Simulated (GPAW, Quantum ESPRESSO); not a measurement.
# YN (Fm-3m): the N K absorption edge, part 3 of 4

Do two independent programs agree on the N K edge of YN (Fm-3m)? The same cell and functional are run with XSpectra and with GPAW.

Quantum ESPRESSO 7.5 and GPAW 26.7.0; core-hole supercells, plane-wave PAW PBE.

So far. Step 8 (Spectrum with XCH, N atom 2 (Quantum ESPRESSO)): The total-energy difference is 402.83 eV. One term is added: -7.82 eV, since the hole is spin-paired here and a spin-polarised one costs that much less in the free atom (computed apart). The photon energy is then 395.01 eV. The functional leaves an error of a few eV in such absolute values.

## Step 9: Another broadening

Level of this step: X-ray absorption near-edge structure, plane-wave PAW PBE, one-electron final states by a Lanczos continued fraction (Quantum ESPRESSO).

The final state's lifetime shortens with energy, so measured features broaden above the edge; the saved Lanczos coefficients are redrawn with a width that grows.

File xspectra_plot.in:

```
&input_xspectra
   calculation='xanes_dipole', edge='K'
   prefix='x', outdir='tmp', xiabs=2, xe0=13.6264
   xonly_plot=.true., x_save_file='xanes.sav'
   xniter=3000, xcheck_conv=20, xerror=0.005
   xcoordcrys=.false., xepsilon(1)=1, xepsilon(2)=0, xepsilon(3)=0
/
&plot
   xnepoint=413, xemin=-10, xemax=45, terminator=.true., cut_occ_states=.true.
   gamma_mode='variable', gamma_energy(1)=4, gamma_energy(2)=25, gamma_value(1)=0.3, gamma_value(2)=2.5
/
&pseudos
   filecore='../N.wfc'
/
&cut_occ
   cut_desmooth=0.1, cut_stepl=0.05, cut_stepu=0.05, cut_ierror=1e-5
/
6 5 6 0 0 0
```

Started as:

```
OMP_NUM_THREADS=1 xspectra.x -in xspectra_plot.in > xspectra_plot.out
```

Numbers of over 12 decimals in the logs are rounded to 6 here.

The program printed:

```text
     [... banner and references ...]
Reading input_file
     -------------------------------------------------------------------------

     calculation: xanes_dipole

     xonly_plot: TRUE
        => only the spectrum plot

     main plot parameters:
        cut_occ_states: TRUE
        gamma_mode:  variable
        -> first, constant up to point ( 4.00, 0.30) [eV]
        -> then, linear up to point (25.00, 2.50) [eV]
        -> finally, constant up to xemax
        xemin [eV]: -10.00
        xemax [eV]:  45.00
        xnepoint:  413
[...]
xemin [eV]: -10.00
        xemax [eV]:  45.00
        xnepoint:  413
        energy-dependent broadening parameter:
         -> first, constant up to point ( 4.00, 0.30) [eV]
         -> then, linear up to point (25.00, 2.50) [eV]
         -> finally, constant up to xemax
        Core level energy [eV]:  -409.9
         (from electron binding energy of neutral atoms in X-ray data booklet)

     Cross-section successfully written in xanes.dat

     -------------------------------------------------------------------------
                                END JOB XSpectra
     -------------------------------------------------------------------------
[key lines of the parts left out:]
Fermi level [eV]:  13.9456
```

The job ended after 5.2 s (1 MPI rank of Arm Neoverse V1, shared host; peak memory 0.05 GiB).

With a Lorentzian half width 0.3 eV up to 4 eV, rising linearly to 2.5 eV at 25 eV, the maxima are 4.3 eV (2.25), 8.0 eV (1.68) and 23.1 eV (1.08).

## Step 10: The field without a hole (GPAW)

The second program starts from its own ground state, on the same cell and functional.

File scf.py:

```python
import numpy as np
from ase import Atoms
from ase.parallel import parprint, paropen
from gpaw import GPAW, PW, FermiDirac, Mixer, MixerDif, setup_paths
from gpaw.test import gen
setup_paths.insert(0, '.')
gen('N', name='nch1s', xcname='PBE', corehole=(1, 0, 0), write_xml=True)
from gpaw.mpi import world
world.barrier()

atoms = Atoms('YN',
    cell=[[0, 2.4385, 2.4385],
     [2.4385, 0, 2.4385],
     [2.4385, 2.4385, 0]],
    scaled_positions=[[0, 0, 0],
     [0.5, 0.5, 0.5]],
    pbc=True)
atoms.calc = calc = GPAW(legacy_gpaw=True, mode=PW(500), xc='PBE', setups={1: 'nch1s'},
    kpts={'size': (9, 9, 9), 'gamma': True}, occupations=FermiDirac(0.05),
    charge=0, mixer=Mixer(0.1, 5, 50), maxiter=150,
    convergence={'density': 0.0001}, txt='scf.txt')
energy = atoms.get_potential_energy() + calc.get_reference_energy()
ef = calc.get_fermi_level()
out = dict(energy=energy, fermi=ef, forces=atoms.get_forces().tolist())
parprint(f'all-electron energy {energy:.4f} eV, Fermi level {ef:.4f} eV')
ev = np.array([[calc.get_eigenvalues(k, s) for k in range(len(calc.get_ibz_k_points()))] for s in range(calc.get_number_of_spins())])
out['homo'], out['lumo'], out['counts'] = ev[ev < ef].max(), ev[ev > ef].min(), sorted(set((ev < ef).sum((0, 2)).tolist()))
out['filled'] = (ev[:, 0] < ef).sum(1).tolist()
import json
with paropen('out.json', 'w') as f:
    json.dump(out, f)
```

Started as:

```
OMP_NUM_THREADS=1 mpirun -n 4 gpaw python scf.py
```

The program printed:

```text
Input parameters:
  convergence: {density: 0.0001}
  kpts: {gamma: True,
         size: (9, 9, 9)}
  maxiter: 150
  mixer: {backend: pulay,
          beta: 0.1,
          method: separate,
          nmaxold: 5,
          weight: 50}
  mode: {ecut: 500.0,
         name: pw}
  occupations: {fixmagmom: False,
                name: fermi-dirac,
                width: 0.05}
  setups: {1: nch1s}
  xc: PBE

Initialize ...

[...]
--------------------------------
2s(2) :    -0.682897     1.073459
*s    :     0.317103
2p(3) :    -0.260504     0.953429
*p    :     0.739496
*d    :     0.000000
--------------------------------

Diagonalizing with gridspacing h=0.050

state   all-electron     PAW
-------------------------------
2s:      -0.682897    -0.683965
2p:      -0.260504    -0.262602
*d:                    0.047814
*f:                    0.075943
-------------------------------
all-electron energy -93589.1090 eV, Fermi level 8.6477 eV
[key lines of the parts left out:]
Converged after 13 iterations.
Dipole moment: (-0.000000, 0.000000, 0.000000) |e|*Ang
Free energy:    -16.003627
Fermi level: 8.64774
```

The mesh shows a gap of only 0.23 eV, so the system is treated as a metal and the core electron is put at the Fermi level (neutral cell).

## Step 11: Spectrum without a core hole, N atom 2 (GPAW)

This cheap baseline ignores the attraction of the hole: it shows the absorber's empty states as they are in the ground state. The data set with a hole of occupation 0 only carries the core orbital.

File xas.py:

```python
import numpy as np
from ase import Atoms
from ase.parallel import parprint, paropen
from gpaw import GPAW, PW, FermiDirac, Mixer, MixerDif, setup_paths
from gpaw.test import gen
setup_paths.insert(0, '.')
gen('N', name='nch1s', xcname='PBE', corehole=(1, 0, 0), write_xml=True)
from gpaw.mpi import world
world.barrier()

atoms = Atoms('YN',
    cell=[[0, 2.4385, 2.4385],
     [2.4385, 0, 2.4385],
     [2.4385, 2.4385, 0]],
    scaled_positions=[[0, 0, 0],
     [0.5, 0.5, 0.5]],
    pbc=True)
atoms.calc = calc = GPAW(legacy_gpaw=True, mode=PW(500), xc='PBE', setups={1: 'nch1s'},
    kpts={'size': (12, 12, 12), 'gamma': True}, occupations=FermiDirac(0.1),
    charge=0, mixer=Mixer(0.1, 5, 50), maxiter=150,
    convergence={'density': 0.0001}, txt='scf.txt')
energy = atoms.get_potential_energy() + calc.get_reference_energy()
ef = calc.get_fermi_level()
out = dict(energy=energy, fermi=ef, forces=atoms.get_forces().tolist())
parprint(f'all-electron energy {energy:.4f} eV, Fermi level {ef:.4f} eV')
ev = np.array([[calc.get_eigenvalues(k, s) for k in range(len(calc.get_ibz_k_points()))] for s in range(calc.get_number_of_spins())])
out['homo'], out['lumo'], out['counts'] = ev[ev < ef].max(), ev[ev > ef].min(), sorted(set((ev < ef).sum((0, 2)).tolist()))
out['filled'] = (ev[:, 0] < ef).sum(1).tolist()

from ase.units import Ha
from gpaw.xas import dipole_matrix_elements
nb = int(calc.get_number_of_electrons() / 2) + 26
top = nb
nscf = calc.fixed_density(kpts={'size': (9, 9, 9), 'gamma': True},
    convergence={'eigenstates': 1.0}, txt='nscf.txt')
nscf.diagonalize_full_hamiltonian(nbands=nb)
cell = atoms.cell.array
ops = [cell.T @ U.T @ np.linalg.inv(cell.T) for U in nscf.wfs.kd.symmetry.op_scc]
E = np.arange(-25, 34, 0.1)
fwhm = np.interp(E, [4, 25], [0.9, 3.5])
Y, X, zero, highest = 0, 0, 1e9, 1e9
for spin in range(nscf.get_number_of_spins()):
    wfs = nscf.wfs
    A = dipole_matrix_elements(wfs.setups[1])
    eps = np.zeros((wfs.kd.nibzkpts, nb))
    d = np.zeros((3, A.shape[1], wfs.kd.nibzkpts, nb), complex)
    for kpt in wfs.kpt_u:
        if kpt.s == spin and 1 in kpt.P_ani:
            eps[kpt.k] = kpt.eps_n * Ha
            d[:, :, kpt.k] = (kpt.weight * wfs.nspins / 2) ** 0.5 * np.inner(A, kpt.P_ani[1])
    world.sum(eps)
    world.sum(d)
    T = np.einsum('amkn,bmkn->abkn', d, d.conj()).real
    T = sum(np.einsum('ai,ijkn,bj->abkn', R, T, R) for R in ops) / len(ops)
    empty = eps > ef
    zero, highest = min(zero, eps[empty].min()), min(highest, eps[:, top - 1].min())
    lines = [(eps, T, empty)] if spin == 0 else lines + [(eps, T, empty)]
for eps, T, empty in lines:
    f = np.einsum('aakn->akn', T).reshape(3, -1)
    x = eps.ravel() - zero
    w = np.interp(x, E, fwhm) / 2.35482
    g = np.exp(-0.5 * ((E[:, None] - x) / w) ** 2) / (w * (2 * np.pi) ** 0.5)
    Y = Y + (f * empty.ravel()) @ g.T
    X = X + (f * ~empty.ravel()) @ g.T
out.update(E=E.round(2).tolist(), xas=Y.tolist(), xes=X.tolist(), zero=zero, valid=highest - zero, nk=len(eps), nb=nb)
for i in range(0, len(E), 10):
    parprint(f'{E[i]:7.2f}', *(f'{v:10.3e}' for v in Y[:, i]))
import json
with paropen('out.json', 'w') as f:
    json.dump(out, f)
```

Started as:

```
OMP_NUM_THREADS=1 mpirun -n 4 gpaw python xas.py
```

The program printed:

```text
Input parameters:
  convergence: {density: 0.0001}
  kpts: {gamma: True,
         size: (12, 12, 12)}
  maxiter: 150
  mixer: {backend: pulay,
          beta: 0.1,
          method: separate,
          nmaxold: 5,
          weight: 50}
  mode: {ecut: 500.0,
         name: pw}
  occupations: {fixmagmom: False,
                name: fermi-dirac,
                width: 0.1}
  setups: {1: nch1s}
  xc: PBE

Initialize ...

[...]
*p    :     0.739496
*d    :     0.000000
--------------------------------

Diagonalizing with gridspacing h=0.050

state   all-electron     PAW
-------------------------------
2s:      -0.682897    -0.683965
2p:      -0.260504    -0.262602
*d:                    0.047814
*f:                    0.075943
-------------------------------
all-electron energy -93589.1099 eV, Fermi level 8.6776 eV
[...]
32.00  7.765e-05  7.765e-05  7.765e-05
  33.00  8.408e-05  8.408e-05  8.408e-05
[key lines of the parts left out:]
Converged after 13 iterations.
Dipole moment: (-0.000000, 0.000000, 0.000000) |e|*Ang
Free energy:    -16.005273
Fermi level: 8.67757
```

The N K spectrum, N atom 2, no core hole (energy from the lowest empty level; intensity scaled to a mean of 1 over the first 20 eV):

```tsv
E (eV)	intensity
-2.0	0.00
-0.5	0.00
1.0	0.24
2.5	0.64
4.0	1.02
5.5	1.94
7.0	1.51
8.5	1.42
10.0	2.15
11.5	1.20
13.0	1.29
14.5	0.75
16.0	0.62
17.5	0.30
19.0	0.31
20.5	0.47
22.0	0.69
23.5	1.14
25.0	1.57
26.5	1.39
28.0	0.80
29.5	0.54
31.0	0.54
```

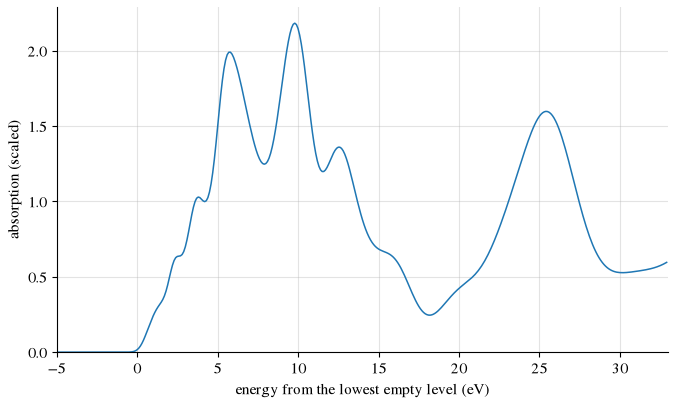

The N K edge, N atom 2, no core hole: main maxima at 5.8, 9.8 and 12.5 eV.

Main maxima below 24 eV (height): 5.8 eV (1.99), 9.8 eV (2.18) and 12.5 eV (1.36). 

The same matrix elements for filled bands give the N K emission of N atom 2 (ground-state approximation; energy from the lowest empty level, largest value 1):

```tsv
E (eV)	emission
-24.0	0.00
-22.5	0.00
-21.0	0.01
-19.5	0.00
-18.0	0.00
-16.5	0.00
-15.0	0.00
-13.5	0.00
-12.0	0.00
-10.5	0.00
-9.0	0.00
-7.5	0.00
-6.0	0.00
-4.5	0.02
-3.0	0.36
-1.5	0.83
0.0	0.03
1.5	0.00
3.0	0.00
```

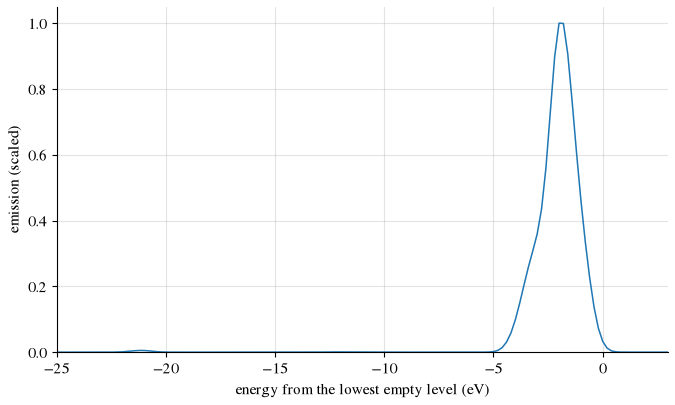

X-ray emission from the filled bands.

Emission maxima: -2.0 eV (1.00).

## Step 12: Reference energy of the supercell (GPAW)

Total energies of two programs can't be mixed, so the cell and mesh of GPAW's hole run get a reference energy of their own.

Changes to scf.py since step 10:

```diff
@@ -10,11 +10,21 @@
 
-atoms = Atoms('YN',
-    cell=[[0, 2.4385, 2.4385],
-     [2.4385, 0, 2.4385],
-     [2.4385, 2.4385, 0]],
+atoms = Atoms('Y6N6',
+    cell=[[2.4385, 4.877, 2.4385],
+     [2.4385, -4.877, 2.4385],
+     [2.4385, -2.4385, -4.877]],
     scaled_positions=[[0, 0, 0],
-     [0.5, 0.5, 0.5]],
+     [0.66666667, 0, 0.33333333],
+     [0.5, 0.5, 0],
+     [0.33333333, 0, 0.66666667],
+     [0.16666667, 0.5, 0.33333333],
+     [0.83333333, 0.5, 0.66666667],
+     [0.75, 0.25, 0],
+     [0.41666667, 0.25, 0.33333333],
+     [0.25, 0.75, 0],
+     [0.08333333, 0.25, 0.66666667],
+     [0.91666667, 0.75, 0.33333333],
+     [0.58333333, 0.75, 0.66666667]],
     pbc=True)
-atoms.calc = calc = GPAW(legacy_gpaw=True, mode=PW(500), xc='PBE', setups={1: 'nch1s'},
-    kpts={'size': (9, 9, 9), 'gamma': True}, occupations=FermiDirac(0.05),
+atoms.calc = calc = GPAW(legacy_gpaw=True, mode=PW(500), xc='PBE', setups={6: 'nch1s'},
+    kpts={'size': (4, 4, 4), 'gamma': True}, occupations=FermiDirac(0.1),
     charge=0, mixer=Mixer(0.1, 5, 50), maxiter=150,
```

Started as:

```
OMP_NUM_THREADS=1 mpirun -n 4 gpaw python scf.py
```

The program printed:

```text
Input parameters:
  convergence: {density: 0.0001}
  kpts: {gamma: True,
         size: (4, 4, 4)}
  maxiter: 150
  mixer: {backend: pulay,
          beta: 0.1,
          method: separate,
          nmaxold: 5,
          weight: 50}
  mode: {ecut: 500.0,
         name: pw}
  occupations: {fixmagmom: False,
                name: fermi-dirac,
                width: 0.1}
  setups: {6: nch1s}
  xc: PBE

Initialize ...

[...]
2s(2) :    -0.682897     1.073459
*s    :     0.317103
2p(3) :    -0.260504     0.953429
*p    :     0.739496
*d    :     0.000000
--------------------------------

Diagonalizing with gridspacing h=0.050

state   all-electron     PAW
-------------------------------
2s:      -0.682897    -0.683965
2p:      -0.260504    -0.262602
*d:                    0.047814
*f:                    0.075943
-------------------------------
all-electron energy -561534.6644 eV, Fermi level 8.6472 eV
[key lines of the parts left out:]
Converged after 25 iterations.
Dipole moment: (0.000000, -0.000000, 0.000000) |e|*Ang
Free energy:    -96.039317
Fermi level: 8.64722
```

Reference energy: -561534.664 eV with the cores included.

(Continued in part 4 of 4.)

[Banner, clock and machine lines of the logs are left out without a mark of their own.]

[Logs are printed without paths, hosts, clocks, repeated set-up lines and the standing remarks that a program may print on its own settings, such as how far it seeks lower states.]

[Hosts, paths, dates, database ids (printed as entryN), source tags and the programs' standing remarks are cut or masked in the printed files.]

[Lists of maxima count a maximum above −3 eV only where it reaches 4 % of the highest in the window and stands out from its surroundings by 2 % of it (1.5 % where it reaches 55 %); shoulders and weaker maxima are passed over, and of the rest the first, up to two pre-edge ones and the few strongest are named.]
